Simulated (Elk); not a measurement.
**Collinear magnetic orders of GdZn with Elk**

A self-consistent run ends on one state, which hangs on the start. Several orders of GdZn are started in Elk and their energies compared.

Method: PBE with U = 6.00 eV on Gd f; all-electron APW+lo, Dirac cores, scalar-relativistic bands, in Elk 11.2.3 (patched build).

The database entry behind the starting cell differs from later determinations by our own check (about 0.4 % long), so it need not match the best structure at ambient conditions.

### Step 1. The structure

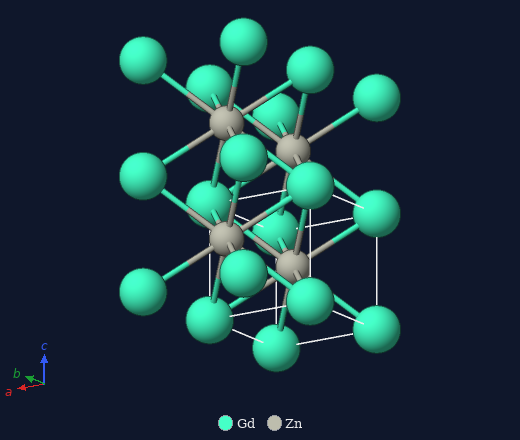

Start, viewed from a free direction; gadolinium teal, zinc light grey. 1×2×2 cells are drawn. Some periodic images of atoms are drawn too.

### Step 2. Order 1, typed as ferro +

Parallel moments need no larger cell; this start tests for a ferromagnetic state only. A Hubbard term is added for the open shell, at a value in common use.

The last three numbers of an atom's line are a seed field in its sphere. It points against the wanted moment and shrinks by the factor reducebf each loop.

elk.in reads:

```
tasks
  0
  33
  73

xctype
  20

rgkmax
  7.0

nempty
  12

swidth
  0.001837

reducebf
  0.6

epsengy
  1e-05

maxscl
  100

lmaxi
  3

lmaxo
  10

lmaxapw
  10

spinpol
  .true.

sppath
  './'

avec
  6.83702911890 0.00000000000 0.00000000000
  0.00000000000 6.83702911890 0.00000000000
  0.00000000000 0.00000000000 6.83702911890

atoms
  2
  'Gd.in'
  1
  0.0000000000 0.0000000000 0.0000000000   0.000000 0.000000 -0.500000
  'Zn.in'
  1
  0.5000000000 0.5000000000 0.5000000000   0.000000 0.000000 0.000000

ngridk
  8 8 8

dft+u
  1 1
  1 3 0.220496 0.000000

plot3d
  0 0 0
  1 0 0
  0 1 0
  0 0 1
  19 19 19
```

Run with:

```console
$ OMP_NUM_THREADS=8 elk
```

Numbers of over 12 decimals in the logs are rounded to 6 here.

The log of the run:

```text
Warning(linengy): could not find 1 linearisation energies in s.c. loop 7
Warning(linengy): could not find 1 linearisation energies in s.c. loop 10
Warning(linengy): could not find 1 linearisation energies in s.c. loop 11

--- INFO.OUT ---
┌─────────────────────────┐
│ Elk code version 11.2.3 │
└─────────────────────────┘

All units are atomic (Hartree, Bohr, etc.)

┌─────────────────────────────────────────────────┐
│ Ground-state run starting from atomic densities │
└─────────────────────────────────────────────────┘

Lattice vectors :
   6.837029119       0.000000000       0.000000000
   0.000000000       6.837029119       0.000000000
   0.000000000       0.000000000       6.837029119

Reciprocal lattice vectors :
  0.9189934982       0.000000000       0.000000000
   0.000000000      0.9189934982       0.000000000
   0.000000000       0.000000000      0.9189934982

Unit cell volume      :    319.5967017
Brillouin zone volume :   0.7761350856

Muffin-tin inner radius fraction :   0.1000000000E-01

Nuclei treated as point charges

Species : 1 (Gd)
 parameters loaded from : Gd.in
 name : gadolinium
 nuclear charge    :   -64.00000000
 electronic charge :    64.00000000
 atomic mass :    286649.2145
 muffin-tin radius :    2.800000000
 number of radial points in muffin-tin :   1393
 inner part over the whole radius :   0.9992705866E-02
 number on inner part of muffin-tin    :    998
 approximate nuclear radius :   0.9600684756E-04
 number of mesh points to nuclear radius :    511
 atomic positions (lattice), magnetic fields (Cartesian) :
  1 :   0.00000000  0.00000000  0.00000000    0.00000000  0.00000000 -0.50000000

Species : 2 (Zn)
 parameters loaded from : Zn.in
 name : zinc
 nuclear charge    :   -30.00000000
 electronic charge :    30.00000000
 atomic mass :    119233.3130
 muffin-tin radius :    2.400000000
 number of radial points in muffin-tin :    993
 inner part over the whole radius :   0.9843840322E-02
 number on inner part of muffin-tin    :    701
 approximate nuclear radius :   0.7484757725E-04
 number of mesh points to nuclear radius :    337
 atomic positions (lattice), magnetic fields (Cartesian) :
  1 :   0.50000000  0.50000000  0.50000000    0.00000000  0.00000000  0.00000000

Total number of atoms per unit cell :    2
Total muffin-tin volume :    149.8581584
 ratio of muffin-tin to unit cell volume :   0.4688977000

Spin treatment :
 spin-polarised
 global magnetic field (Cartesian) :    0.000000000       0.000000000       0.000000000
 collinear magnetisation in z-direction

Number of Bravais lattice symmetries :   48
Number of crystal symmetries         :   48
Crystal has inversion symmetry
Real symmetric eigensolver will be used

k-point grid :      8     8     8
k-point offset :    0.000000000       0.000000000       0.000000000
k-point set is reduced with full crystal symmetry group
Total number of k-points :       35

Muffin-tin radius times maximum |G+k| :    7.000000000
 using average radius
Maximum |G+k| for APW functions       :    2.692307692
Maximum (1/2)|G+k|²                   :    3.624260355
Maximum |G| for potential and density :    12.00000000
Constant for pseudocharge density :    8
 order of it for each species :   15  15
 order of it for pair densities of each species (exact exchange by exxq0 0: 19) :   11   8
Radial integration step length :    1

G-vector grid sizes :     27    27    27
Number of G-vectors :     9315

Maximum angular momentum used for
 APW functions            :   10
 outer part of muffin-tin :   10
 inner part of muffin-tin :    3

Total nuclear charge    :   -94.00000000
Total core charge       :    58.00000000
Total valence charge    :    36.00000000
Total excess charge     :    0.000000000
Total electronic charge :    94.00000000

Effective Wigner radius, rₛ :   0.9328144720

Number of empty states         :     24
Total number of valence states :     86
Total number of core states    :     58

Third-order local-orbitals added for an l without core states : T
Total number of local-orbitals :     56

Exchange-correlation functional :     20     0     0
 Perdew-Burke-Ernzerhof, Phys. Rev. Lett. 77, 3865 (1996)
 gradient requirement :    1
 generalised gradient approximation (GGA)

DFT+U calculation
 fully localised limit (FLL)
 see Phys. Rev. B 52, R5467 (1995)
 species : 1 (Gd), l = 3, U =   0.22049600, J =   0.00000000

Smearing type :    3
 Fermi-Dirac
Smearing width :   0.1837000000E-02
Effective electronic temperature (K) :    580.0787206

Mixing type :    3
 Broyden mixing, J. Phys. A: Math. Gen. 17, L317 (1984)

Kohn-Sham potential initialised from atomic data

┌──────────────────────────────┐
│ Self-consistent loop started │
└──────────────────────────────┘

┌─────────────────┐
│ Loop number : 1 │
└─────────────────┘

Energies :
 Fermi                       :     0.122301
 sum of occupied eigenvalues :     -7984.2851763800
 electron kinetic            :      14139.760489097
 core electron kinetic       :      13704.823649655
 Coulomb                     :     -26894.134489336
 Coulomb potential           :     -21665.004284071
 nuclear-nuclear             :     -1261.8472171467
 electron-nuclear            :     -29626.645580402
 Hartree                     :      3994.3583082130
 Madelung                    :     -16061.632347300
 xc potential                :     -458.52831163590
 xc effective B-field        :    -0.525389
 external B-field            :      0.000000
 exchange                    :     -317.56845938619
 correlation                 :     -5.108599
 DFT+U                       :     0.772558
 electron entropic           :    -0.28992197923118E-02
 total energy                :     -13076.281399572
 (external B-field energy excluded from total)

Density of states at Fermi energy :    237.8896732
 (states/Hartree/unit cell)

Estimated indirect band gap :   0.6306281754E-03
 from k-point 21 to k-point 12
Estimated direct band gap   :   0.1634210040E-02
 at k-point 26

Charges :
 core                        :    58.00000000
 valence                     :    36.00000000
 interstitial                :    2.855586818
 muffin-tins (core leakage)
  species : 1 (Gd)
   atom 1                    :    62.50449687     (  0.9827354518E-05)
  species : 2 (Zn)
   atom 1                    :    28.63991632     (  0.8487398378E-04)
 total in muffin-tins        :    91.14441318
 total calculated charge     :    93.99990420
 total charge                :    94.00000000
 error                       :   0.9579866742E-04

Moments :
 interstitial                :   0.8215365085E-01
 muffin-tins
  species : 1 (Gd)
   atom 1                    :    6.250495074
  species : 2 (Zn)
   atom 1                    :  -0.1371639031E-01
 total in muffin-tins        :    6.236778684
 total moment                :    6.318932335

┌─────────────────┐
│ Loop number : 2 │
└─────────────────┘

Energies :
 Fermi                       :     0.141034
 sum of occupied eigenvalues :     -7984.6934179051
 electron kinetic            :      14126.782274484
 core electron kinetic       :      13705.945697853
 Coulomb                     :     -26881.719555370
 Coulomb potential           :     -21689.738810107
 nuclear-nuclear             :     -1261.8472171467
 electron-nuclear            :     -29577.088017506
 Hartree                     :      3957.2156792831
 Madelung                    :     -16036.850150316
 xc potential                :     -421.14792890172
 xc effective B-field        :    -0.693161
 external B-field            :      0.000000
 exchange                    :     -316.64488012862
 correlation                 :     -5.090716
 DFT+U                       :     0.764014
 electron entropic           :    -0.51355684215621E-03
 total energy                :     -13075.909376401
 (external B-field energy excluded from total)

Density of states at Fermi energy :    44.91710838
 (states/Hartree/unit cell)

Estimated indirect band gap :   0.1174573025E-02
 from k-point 15 to k-point 26
Estimated direct band gap   :   0.5458175267E-02
 at k-point 15

Charges :
 core                        :    58.00000000
 valence                     :    36.00000000
 interstitial                :    3.228433071
 muffin-tins (core leakage)
  species : 1 (Gd)
   atom 1                    :    62.00017987     (  0.9885246584E-05)
  species : 2 (Zn)
   atom 1                    :    28.77138706     (  0.8467590286E-04)
 total in muffin-tins        :    90.77156693
 total calculated charge     :    93.99990566
 total charge                :    94.00000000
 error                       :   0.9434310621E-04

Moments :
 interstitial                :   0.2409699589
 muffin-tins
  species : 1 (Gd)
   atom 1                    :    7.226688809
  species : 2 (Zn)
   atom 1                    :   0.1577956078E-01
 total in muffin-tins        :    7.242468370
 total moment                :    7.483438328

RMS change in Kohn-Sham potential (target) :    2.950562267     (  0.1000000000E-05)
Absolute change in total energy (target)   :   0.3720231703     (  0.1000000000E-04)

[... loops 3 to 38 left out ...]

┌──────────────────┐
│ Loop number : 39 │
└──────────────────┘

Energies :
 Fermi                       :     0.234339
 sum of occupied eigenvalues :     -7978.4277644468
 electron kinetic            :      14129.578574522
 core electron kinetic       :      13705.349005603
 Coulomb                     :     -26884.984822704
 Coulomb potential           :     -21687.579440368
 nuclear-nuclear             :     -1261.8472171467
 electron-nuclear            :     -29585.768178075
 Hartree                     :      3962.6305725182
 Madelung                    :     -16041.195102520
 xc potential                :     -419.72038418552
 xc effective B-field        :    -0.706514
 external B-field            :      0.000000
 exchange                    :     -316.93977300914
 correlation                 :     -5.091493
 DFT+U                       :     0.764760
 electron entropic           :    -0.51427095835110E-03
 total energy                :     -13076.673268886
 (external B-field energy excluded from total)

Density of states at Fermi energy :    47.59819421
 (states/Hartree/unit cell)

Estimated indirect band gap :   0.6064643189E-03
 from k-point 18 to k-point 11
Estimated direct band gap   :   0.4092404547E-02
 at k-point 25

Charges :
 core                        :    58.00000000
 valence                     :    36.00000000
 interstitial                :    3.102996499
 muffin-tins (core leakage)
  species : 1 (Gd)
   atom 1                    :    61.99740777     (  0.9659455117E-05)
  species : 2 (Zn)
   atom 1                    :    28.89959573     (  0.8008050513E-04)
 total in muffin-tins        :    90.89700350
 total calculated charge     :    93.99991062
 total charge                :    94.00000000
 error                       :   0.8937900991E-04

Moments :
 interstitial                :  -0.3734847078
 muffin-tins
  species : 1 (Gd)
   atom 1                    :   -7.342235406
  species : 2 (Zn)
   atom 1                    :  -0.2443834322E-01
 total in muffin-tins        :   -7.366673750
 total moment                :   -7.740158458

RMS change in Kohn-Sham potential (target) :   0.1085115775E-07 (  0.1000000000E-05)
Absolute change in total energy (target)   :   0.2630094968E-05 (  0.1000000000E-04)

Convergence targets achieved

┌──────────────────┐
│ Loop number : 40 │
└──────────────────┘

Energies :
 Fermi                       :     0.234339
 sum of occupied eigenvalues :     -7978.4277647367
 electron kinetic            :      14129.578574354
 core electron kinetic       :      13705.349005292
 Coulomb                     :     -26884.984822860
 Coulomb potential           :     -21687.579440683
 nuclear-nuclear             :     -1261.8472171467
 electron-nuclear            :     -29585.768178044
 Hartree                     :      3962.6305723307
 Madelung                    :     -16041.195102518
 xc potential                :     -419.72038403376
 xc effective B-field        :    -0.706514
 external B-field            :      0.000000
 exchange                    :     -316.93977297421
 correlation                 :     -5.091493
 DFT+U                       :     0.764760
 electron entropic           :    -0.51427057519399E-03
 total energy                :     -13076.673269182
 (external B-field energy excluded from total)

Density of states at Fermi energy :    47.59811824
 (states/Hartree/unit cell)

Estimated indirect band gap :   0.6064543179E-03
 from k-point 18 to k-point 11
Estimated direct band gap   :   0.4092464134E-02
 at k-point 25

Charges :
 core                        :    58.00000000
 valence                     :    36.00000000
 interstitial                :    3.102996563
 muffin-tins (core leakage)
  species : 1 (Gd)
   atom 1                    :    61.99740771     (  0.9659453944E-05)
  species : 2 (Zn)
   atom 1                    :    28.89959573     (  0.8008050408E-04)
 total in muffin-tins        :    90.89700344
 total calculated charge     :    93.99991062
 total charge                :    94.00000000
 error                       :   0.8937900765E-04

Moments :
 interstitial                :  -0.3734839440
 muffin-tins
  species : 1 (Gd)
   atom 1                    :   -7.342234716
  species : 2 (Zn)
   atom 1                    :  -0.2443831140E-01
 total in muffin-tins        :   -7.366673028
 total moment                :   -7.740156972

┌──────────────────────────────┐
│ Self-consistent loop stopped │
└──────────────────────────────┘

Wrote STATE.OUT
```

The job ended after 7.3 min (8 threads of Intel Xeon at 2.70GHz, shared host; peak memory 1.1 GiB; 49 min of CPU time).

Spin moment in the muffin-tin sphere by atom:

```csv
atom,spin moment in the muffin-tin sphere (μB)
Gd1,-7.34
Zn2,-0.02
```

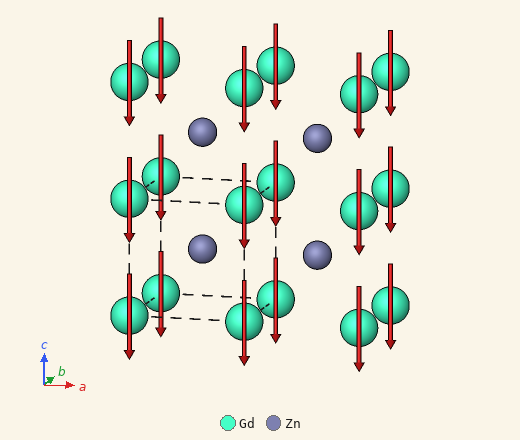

Spin moment in the muffin-tin sphere as arrows, the longest 7.34 μB. Up and down stand for the sign. Arrows give size and sign along the axis of quantisation, drawn up and down the page. 2×1×2 cells are drawn. Some periodic images of atoms are drawn too.

Read from the output:

```yaml
density_of_states_at_the_fermi_level: 1.749 states/eV/cell
moment_between_the_spheres: -0.3735 μB
magnetization: -7.740 μB
final_state: ferromagnetic
```

The seeded moments ended reversed as a whole, which leaves the pattern as it was.

After 40 cycles the largest moment stands at 7.34 μB.

[end of part 1 of 2]

[Logs and program files are shortened in this print: banners, set-up blocks, solver, clock and traceback lines can be left out without a mark of their own.]

[Logs are printed without paths, hosts, clocks, repeated set-up lines and the standing remarks that a program may print on its own settings, such as how far it seeks lower states.]

[Hosts, paths, dates, database ids (printed as entryN), source tags and the programs' standing remarks are cut or masked in the printed files.]

[Where a cell is said to come from a database of computed structures, the database is the Materials Project.]
